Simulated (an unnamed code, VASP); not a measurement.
## Cross-check of KF between VASP and the unnamed code

Wanted: the spread between two codes on one cell, functional and k mesh.

Calculated with the unnamed code; plane waves, with VASP 6.6.1 beside it; single point at LDA.

## Step 1: The starting structure

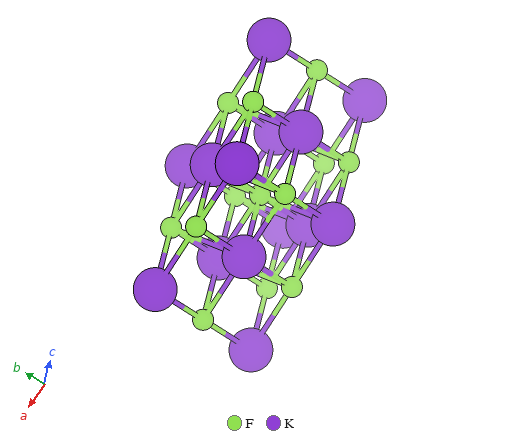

The cell as given, from a free direction (fluorine green, potassium purple). Some periodic images of atoms are drawn too.

## Step 2: unnamed code: single point, LDA

The unnamed code runs on its default PAW (the set named soft_2) files.

With cell and atoms fixed, the geometry can't cause a difference; cores, projectors, grids and the points listed under the comparison can.

input.yaml

```yaml
crystal:
  lattice:
    - [3.258955, 3.258955, 3.258955]
    - [-3.258955, 3.258955, -3.258955]
    - [-3.258955, -3.258955, 3.258955]
  atoms:
    - { symbol: F, position: [0.5, 0.5, 0.5] }
    - { symbol: K, position: [0.0, 0.5, 0.5] }
    - { symbol: K, position: [0.0, 0.0, 0.0] }
    - { symbol: K, position: [0.5, 0.0, 0.5] }
    - { symbol: K, position: [0.5, 0.5, 0.0] }
    - { symbol: F, position: [0.5, 0.0, 0.0] }
    - { symbol: F, position: [0.0, 0.0, 0.5] }
    - { symbol: F, position: [0.0, 0.5, 0.0] }
hamiltonian:
  xc: lda
  pseudopotentials: { kind: paw }
kpoints:
  mp_grid: { grid: [4, 4, 4] }
scf:
  occupations: { method: gaussian, width: 0.05 }
  n_extra_bands: 6
output:
  forces: true
  stress: true
  eigenvalues: true
  write_density: true
  write_potential: true
  elf: true
  volumetric_format: npy
```

On the command line:

```
> dft run input.yaml --threads 4 --pin off --max-ram 9216MiB --backend cpu --events-out ev --progress --plain --runs-dir out
```

Numbers of over 12 decimals in the logs are rounded to 6 here.

What it wrote:

```text
scf.n_extra_bands = 6 over 32 filled bands (N_el = 64.0): the run solves 38 bands
Engine: dft, aarch64-unknown-linux-gnu
Pseudopotentials: kind: paw
Pseudopotential: F, paw, valence charge 7, recommended cutoff 420 eV (normal), F.paw
Pseudopotential: K, paw, valence charge 9, recommended cutoff 420 eV (normal), K.paw
Functional definition: SPW92
  exchange = slater_x
  correlation = pw_c
Crystal: 8 atoms, lattice volume = 138.451 Å³
Basis set: ecut = 420 eV, 2731 PW (Γ)
Bands: 38, of which v1, the nominal top of the filled ones, is band 32 counted from 1 (31 counted from 0)
Symmetry: 192 space group operations
Space group: Pm-3m (ITA 221), of the structure as read, at distance tolerance 5.2e-5 Å
k-points: 8 of 64
Non-local potential: F, projectors of the file, l = 0: 2, l = 1: 2, l = 2: 1
Non-local potential: K, projectors of the file, l = 0: 3, l = 1: 2, l = 2: 2
PAW form: soft (Blöchl's): semilocal exchange-correlation on the pseudo side does not see the compensation charge
PAW frozen core: F, regenerated for the run's functional, and the local potential with it (the file was generated under x = pbe(κ = 0.804, μ = 0.219515), c = pbe(β = 0.066725))
PAW frozen core: K, regenerated for the run's functional, and the local potential with it (the file was generated under x = pbe(κ = 0.804, μ = 0.219515), c = pbe(β = 0.066725))
PAW one-centre angular grid: F, 110 points (default); XC on 64 Gauss nodes
PAW one-centre angular grid: K, 110 points (default); XC on 64 Gauss nodes
Initial density: superposition of atomic densities (neutral atoms: chi_scale 0, normalization atom), corrected by the library's trained network
Initial wavefunctions: pseudopotential atomic-orbital guess
Functional: x = slater, c = lda
SCF iter   1: F=—  HF=-9170.358064 eV  |F-HF|=—  |Δ(HF+E_count)|=         —  Δρ=1.87e-2  dr2=3.72e-1  ethr=1.77e-3  ⟨swp⟩=7.1  Hψ=1318  notcnv=0
preconditioner: auto → Resta (q_TF=auto, 2.399 Å⁻¹)  ε∞=3.2  [insulator: Δε(μ)=5.598 eV  Ē_g=15.894 eV  σ=0.050 eV  W_gap=1.00  n_scr=42 (ndim 8)  ℏωp=23.6 eV  f_vac=0.000  D(μ)=0.00/eV (n_scr^D=0)  ε∞_Penn≈3.2]
SCF iter   2: F=—  HF=-9170.265054 eV  |F-HF|=—  |Δ(HF+E_count)|=   9.30e-2  Δρ=7.31e-3  dr2=2.76e-2  ethr=5.81e-4  ⟨swp⟩=2.0  Hψ=625  notcnv=0  defer=12
SCF iter   3: F=—  HF=-9170.257645 eV  |F-HF|=—  |Δ(HF+E_count)|=   7.41e-3  Δρ=2.56e-3  dr2=5.42e-3  ethr=4.31e-5  ⟨swp⟩=2.0  Hψ=514  notcnv=0  defer=12
SCF iter   4: F=—  HF=-9170.256224 eV  |F-HF|=—  |Δ(HF+E_count)|=   1.42e-3  Δρ=4.01e-4  dr2=1.74e-4  ethr=8.46e-6  ⟨swp⟩=2.0  Hψ=492  notcnv=0  defer=12
SCF iter   5: F=—  HF=-9170.256221 eV  |F-HF|=—  |Δ(HF+E_count)|=   2.74e-6  Δρ=4.51e-5  dr2=1.58e-6  ethr=2.72e-7  ⟨swp⟩=2.2  Hψ=545  notcnv=0  defer=12
SCF iter   6: F=—  HF=-9170.256220 eV  |F-HF|=—  |Δ(HF+E_count)|=   9.08e-7  Δρ=4.54e-6  dr2=2.97e-8  ethr=1.56e-10  ⟨swp⟩=13.6  Hψ=1977  notcnv=0
SCF iter   7: F=-9170.256220 eV  HF=-9170.256220 eV  |F-HF|=1.60e-10  |Δ(HF+E_count)|=   3.43e-9  Δρ=7.04e-7  dr2=4.27e-10  ethr=4.64e-11  ⟨swp⟩=4.6  Hψ=1550  notcnv=0
SCF 1 converged in 7 iterations: F = -9170.256220 eV  dr2 = 4.27e-10
  greatest PAW one-centre occupation: 0.985 electrons in one spin orbital (limit 2), on the K atom at site 4 (counted from 0), in its partial waves of l = 0
SCF converged after 7 iterations
Free energy (F): -9170.256220 eV
Harris-Foulkes:  -9170.256220 eV  (|F-HF|=1.60e-10)
Internal energy: -9170.256220 eV  (E = F + TS)
E sigma→0 (E₀):  -9170.256220 eV
Fermi energy:    5.175717 eV
--- Per-component energies (eV) ---
  E_band       = -470.833182
  E_kinetic    = 1834.308765
  E_local      = -4083.910392  (includes V_loc(G=0)·N_el)
  E_nonlocal   = 363.509613
  E_hartree    = 1432.357174
  E_xc         = -846.473984
  E_vxc        = -1061.375547  (∫ρ·V_xc dr)
  E_paw        = -3719.111137  (= ΣΔE_a)
  E_vpaw       = -388.088087  (= ΣTr[D̂ρ^β])
  E_aug_tail   = 0.008072  (compensation charges beyond the density's cutoff)
  E_ewald      = -4152.427339
  E_core_change = 1.483007  (= ΣΔE_core)
  E_smearing   = -0.000000  (= −TS)
  E_closure    = -0.000000  (closes the sum)
  Σ components = -9170.256220   (vs F -9170.256220, Δ=0.00e0)
--- Forces (eV/Å), atoms counted from 1 ---
  atom   1  F     -0.00000000    -0.00000000     0.00000000
  atom   2  K     -0.00000000    -0.00000000     0.00000000
  atom   3  K     -0.00000000    -0.00000000     0.00000000
  atom   4  K     -0.00000000    -0.00000000    -0.00000000
  atom   5  K     -0.00000000    -0.00000000    -0.00000000
  atom   6  F     -0.00000000    -0.00000000    -0.00000000
  atom   7  F     -0.00000000    -0.00000000    -0.00000000
  atom   8  F     -0.00000000    -0.00000000    -0.00000000
  max |Σ_I F_I| component: 9.58e-29 eV/Å
--- Stress (GPa, compression-positive) ---
       -5.751063      -0.000000      -0.000000
       -0.000000      -5.751063       0.000000
        0.000000       0.000000      -5.751063
  P = ⅓ Tr σ = -5.7511 GPa (-57.511 kbar)
--- Band table (eV; the first three rows and the last of 8) ---
  k-point 0: bands = [... 28 lower, 2.1625, 2.2125, 2.2125, 2.2125, 8.1384, 10.3142, 10.3142, 10.4934, ... 2 higher]
  k-point 1: bands = [... 28 lower, 2.0369, 2.0534, 2.1355, 2.1689, 8.9290, 10.6636, 10.8149, 10.9055, ... 2 higher]
  k-point 2: bands = [... 28 lower, 1.8678, 1.8678, 2.1173, 2.1173, 10.3657, 10.3657, 11.3988, 11.3988, ... 2 higher]
  k-point 7: bands = [... 28 lower, 2.0439, 2.0439, 2.0439, 2.0439, 11.3149, 11.3149, 11.3149, 11.3530, ... 2 higher]
```

It took 1.1 s on 4 threads of Arm Neoverse V1, shared host; peak memory 0.4 GiB; 3.6 s of CPU time.

In the SCF lines HF is the Harris–Foulkes energy and dr2 the Hartree energy of the density residual, in eV; the loop may stop once dr2 is under the threshold and the program's other checks hold. Hψ counts applications of the Hamiltonian.

The run ends at a pressure of -5.75 GPa.

## Step 3: VASP: single point, LDA

The same cell, functional (in two slightly different forms), mesh and smearing now go to VASP, with its own data sets and cutoff.

Lines of VASP's logs that name or quote its potential files are left out.

INCAR

```
SYSTEM = KF
PREC = Accurate
ENCUT = 400
EDIFF = 1E-05
NELM = 100
ISMEAR = 0
SIGMA = 0.05
LREAL = .FALSE.
ALGO = Normal
GGA = CA
NBANDS = 40
LWAVE = .FALSE.
LCHARG = .FALSE.
KPAR = 8
ICORELEVEL = 1
```

POSCAR

```
KF
1.0
    3.2589550000      3.2589550000      3.2589550000
   -3.2589550000      3.2589550000     -3.2589550000
   -3.2589550000     -3.2589550000      3.2589550000
F K F
1 4 3
Direct
    0.5000000000      0.5000000000      0.5000000000
    0.0000000000      0.5000000000      0.5000000000
    0.0000000000      0.0000000000      0.0000000000
    0.5000000000      0.0000000000      0.5000000000
    0.5000000000      0.5000000000      0.0000000000
    0.5000000000      0.0000000000      0.0000000000
    0.0000000000      0.0000000000      0.5000000000
    0.0000000000      0.5000000000      0.0000000000
```

KPOINTS

```
Automatic mesh
0
Gamma
4 4 4
0 0 0
```

PAW data sets: F, K_sv and F (PBE family, release 64).

On the command line:

```
> mpirun -np 8 vasp_std
```

What it wrote:

```text
[banner, memory and clock lines left out]
running    8 mpi-ranks, on    1 nodes
 distrk:  each k-point on    1 cores,    8 groups
 distr:  one band on    1 cores,    1 groups

 POSCAR found type information on POSCAR F K F
 POSCAR found :  3 types and       8 ions
|                                                                             |
|           W    W    AA    RRRRR   N    N  II  N    N   GGGG   !!!           |
|           W    W   A  A   R    R  NN   N  II  NN   N  G    G  !!!           |
|           W    W  A    A  R    R  N N  N  II  N N  N  G       !!!           |
|           W WW W  AAAAAA  RRRRR   N  N N  II  N  N N  G  GGG   !            |
|           WW  WW  A    A  R   R   N   NN  II  N   NN  G    G                |
|           W    W  A    A  R    R  N    N  II  N    N   GGGG   !!!           |
|                                                                             |
|     For optimal performance we recommend to set                             |
|       NCORE = 2 up to number-of-cores-per-socket                            |
|     NCORE specifies how many cores store one orbital (NPAR=cpu/NCORE).      |
|     This setting can greatly improve the performance of VASP for DFT.       |
|     The default, NCORE=1 might be grossly inefficient on modern             |
|     multi-core architectures or massively parallel machines. Do your        |
|     Unfortunately you need to use the default for GW and RPA                |
|     calculations (for HF NCORE is supported but not extensively tested      |
|     yet).                                                                   |
|                                                                             |

|                                                                             |
|               ----> ADVICE to this user running VASP <----                  |
|                                                                             |
|     You enforced a specific xc type in the INCAR file but a different       |
|     [... a line on the potential file left out ...]
|     I HOPE YOU KNOW WHAT YOU ARE DOING!                                     |
|                                                                             |

 LDA part: xc-table for (Slater(with rela. corr.)+CA(PZ))
 , standard interpolation
 POSCAR, INCAR and KPOINTS ok, starting setup
 FFT: planning ... GRIDC
 FFT: planning ... GRID_SOFT
 FFT: planning ... GRID
 WAVECAR not read
 entering main loop
       N       E                     dE             d eps       ncg     rms          rms(c)
DAV:   1     0.484809978167E+03    0.48481E+03   -0.29298E+04   640   0.128E+03
DAV:   2    -0.102211365868E+02   -0.49503E+03   -0.48570E+03   800   0.395E+02
DAV:   3    -0.382129868451E+02   -0.27992E+02   -0.27892E+02   840   0.871E+01
DAV:   4    -0.399661840221E+02   -0.17532E+01   -0.17489E+01  1008   0.149E+01
DAV:   5    -0.399882055496E+02   -0.22022E-01   -0.22019E-01   792   0.180E+00    0.103E+01
DAV:   6    -0.362072170005E+02    0.37810E+01   -0.15563E+01   720   0.176E+01    0.745E+00
DAV:   7    -0.359686326186E+02    0.23858E+00   -0.10632E+00   880   0.461E+00    0.535E+00
DAV:   8    -0.358086743147E+02    0.15996E+00   -0.24687E-01   704   0.307E+00    0.708E-01
DAV:   9    -0.358057547014E+02    0.29196E-02   -0.49444E-02   832   0.875E-01    0.272E-01
DAV:  10    -0.358061073351E+02   -0.35263E-03   -0.13553E-02   760   0.528E-01    0.185E-01
DAV:  11    -0.358061662813E+02   -0.58946E-04   -0.48433E-03   752   0.303E-01    0.146E-01
DAV:  12    -0.358059564545E+02    0.20983E-03   -0.14503E-03   744   0.169E-01    0.148E-02
DAV:  13    -0.358059610781E+02   -0.46235E-05   -0.47828E-05   704   0.321E-02
   1 F= -.35805961E+02 E0= -.35805961E+02  d E =-.130320E-15
```

Parts of OUTCAR (step 3):

```text
ion  position               nearest neighbor table
   1  0.500  0.500  0.500-   2 2.82   3 2.82   4 2.82   5 2.82   5 2.82   4 2.82   2 2.82   3 2.82

  LATTYP: Found a body centered cubic cell.
 ALAT       =     6.5179100000

 Subroutine GETGRP returns: Found 48 space group operations
 (whereof 12 operations were pure point group operations)

The static configuration has the point symmetry D_3d.
 The point group associated with its full space group is O_h .

 Found      8 irreducible k-points:

   k-points           NKPTS =      8   k-points in BZ     NKDIM =      8   number of bands    NBANDS=     40

   dimension x,y,z NGX =    40 NGY =   40 NGZ =   40
   dimension x,y,z NGXF=    80 NGYF=   80 NGZF=   80

   ENCUT  =  400.0 eV  29.40 Ry    5.42 a.u.   9.21  9.21  9.21*2*pi/ulx,y,z

   NELECT =      64.0000    total number of electrons

 k-points in reciprocal lattice and weights: Automatic mesh
   0.00000000  0.00000000  0.00000000       0.016
   0.25000000  0.00000000  0.00000000       0.188
   0.50000000  0.00000000  0.00000000       0.094
   0.25000000  0.25000000  0.00000000       0.375
   0.25000000  0.25000000  0.25000000       0.031
  -0.25000000  0.25000000  0.25000000       0.094
   0.50000000  0.50000000  0.25000000       0.188
   0.50000000  0.50000000  0.50000000       0.016

 the core state eigenenergies are
   1-  1s   -653.8339
   2-  1s  -3515.8321  2s   -347.1062  2p   -273.8169
   3-  1s  -3515.8321  2s   -347.1062  2p   -273.8169
   4-  1s  -3515.8321  2s   -347.1062  2p   -273.8169
   5-  1s  -3515.8321  2s   -347.1062  2p   -273.8169
   6-  1s   -653.8333
   7-  1s   -653.8333
   8-  1s   -653.8333

 E-fermi :  -2.2371

 k-point     1 :       0.0000    0.0000    0.0000
  band No.  band energies     occupation
    ...
     28      -2.5618      2.00000
     29      -2.5618      2.00000
     30      -2.5107      2.00000
     31      -2.5107      2.00000
     32      -2.5107      2.00000
     33       3.4264      0.00000
     34       5.5900      0.00000
     35       5.5900      0.00000
     36       5.7710      0.00000
     37       5.7710      0.00000
    ...

 k-point     2 :       0.2500    0.0000    0.0000
  band No.  band energies     occupation
    ...
     28      -2.6873      2.00000
     29      -2.6873      2.00000
     30      -2.6706      2.00000
     31      -2.5916      2.00000
     32      -2.5590      2.00000
     33       4.2179      0.00000
     34       5.9427      0.00000
     35       6.0978      0.00000
     36       6.1881      0.00000
     37       6.2914      0.00000
    ...

 k-point     3 :       0.5000    0.0000    0.0000
  band No.  band energies     occupation
    ...
     28      -2.8936      2.00000
     29      -2.8583      2.00000
     30      -2.8582      2.00000
     31      -2.6133      2.00000
     32      -2.6131      2.00000
     33       5.6540      0.00000
     34       5.6540      0.00000
     35       6.6879      0.00000
     36       6.6879      0.00000
     37       7.0365      0.00000
    ...

  Total       -9.8045576     -9.8045576     -9.8045576      0.0000000      0.0000000      0.0000000
  in kB     -113.4601887   -113.4601887   -113.4601887      0.0000000      0.0000000      0.0000000
  external PRESSURE =    -113.4601887 kB  Pullay stress =       0.0000000 kB

  energy-cutoff  :      400.00
  volume of cell :      138.45
      direct lattice vectors                 reciprocal lattice vectors
     3.258955000  3.258955000  3.258955000     0.000000000  0.153423413  0.153423413
    -3.258955000  3.258955000 -3.258955000    -0.153423413  0.153423413  0.000000000
    -3.258955000 -3.258955000  3.258955000    -0.153423413  0.000000000  0.153423413

 POSITION                                       TOTAL-FORCE (eV/Angst)
 -----------------------------------------------------------------------------------
     -1.62948      1.62948      1.62948        -0.000000      0.000000     -0.000000
     -3.25895      0.00000      0.00000         0.000000     -0.000000     -0.000000
      0.00000      0.00000      0.00000        -0.000000     -0.000000     -0.000000
      0.00000      0.00000      3.25895        -0.000000      0.000000      0.000000
      0.00000      3.25895      0.00000        -0.000000     -0.000000     -0.000000
      1.62948      1.62948      1.62948         0.000000     -0.000000      0.000000
     -1.62948     -1.62948      1.62948         0.000000     -0.000000      0.000000
     -1.62948      1.62948     -1.62948         0.000000      0.000000      0.000000
 -----------------------------------------------------------------------------------
    total drift:                               -0.000000      0.000000     -0.000000

  FREE ENERGIE OF THE ION-ELECTRON SYSTEM (eV)
  ---------------------------------------------------
  free  energy   TOTEN  =       -35.8059610781 eV

  energy  without entropy=      -35.8059610781  energy(sigma->0) =      -35.80596108

[... 3 further parts left out ...]
```

These are scalar-relativistic Kohn-Sham levels of the ground state, with no core hole, so they are not binding energies. The PAW data sets were made with PBE, though LDA sets exist; this is a small mismatch.

## Step 4: Comparison

Known differences besides the PAW data sets themselves: the two LDA forms differ slightly; the cutoff is 420 eV in the unnamed code and 400 eV in VASP; the unnamed code makes its cores anew for this functional, VASP keeps those of its PBE data sets. Total energies have different zeros and are not compared.

Both answers:

| quantity | unnamed code | VASP | difference |
| --- | --- | --- | --- |
| pressure (GPa) | -5.75 | -11.35 | +5.59 |
| gap on the k mesh (eV) | 5.926 | 5.937 | -0.011 |

The unnamed code's pressure holds a Pulay correction of 0.49 GPa; VASP's holds none.

## Step 5: What moves the difference

The difference is large enough to ask for its cause, so further runs change the set-up of one program at a time, as the table lists.

| run | difference in pressure (GPa) |
| --- | --- |
| as above | 5.6 |
| cores kept as stored, as VASP does, whose cores stay as stored | 5.6 |
| unnamed code's all-electron LAPW method | 5.6 |
| unnamed code's larger PAW set (cutoff 1300 eV) | 5.6 |
| norm-conserving potentials (cutoff 1143 eV) | 5.5 |

Wall times of the further runs, in the table's order: the unnamed code 0.84 s, the unnamed code 4.9 s, the unnamed code 4.7 s and the unnamed code 4.6 s, on 4 threads of Arm Neoverse V1, shared host.

## Step 6: What came out

```yaml
difference_in_pressure_single_point_lda: 5.6 GPa
```

In words: The difference in pressure is 5.6 GPa (single point, LDA), beyond the 1 GPa picked in this series as the mark of a large difference. For single point, LDA: no further run halves the difference in pressure; only the unnamed code's side was varied, and the unnamed code's runs with other potentials lie closer to each other than to VASP, which for this quantity points to VASP's side; this was not tested here. The all-electron run, which needs no data set, lies 5.6 GPa from VASP and 0.0099 GPa from the unnamed code's PAW result, so it sides with the unnamed code. How closely two codes agree says nothing of how well the functional describes the real material.

[Lines on the potential files, build, host, timing and source positions are cut from VASP's logs without a mark.]

[Logs are printed without paths, hosts, clocks, repeated set-up lines and the standing remarks that a program may print on its own settings, such as how far it seeks lower states.]

[Hosts, paths, dates, database ids (printed as entryN), source tags and the programs' standing remarks are cut or masked in the printed files.]
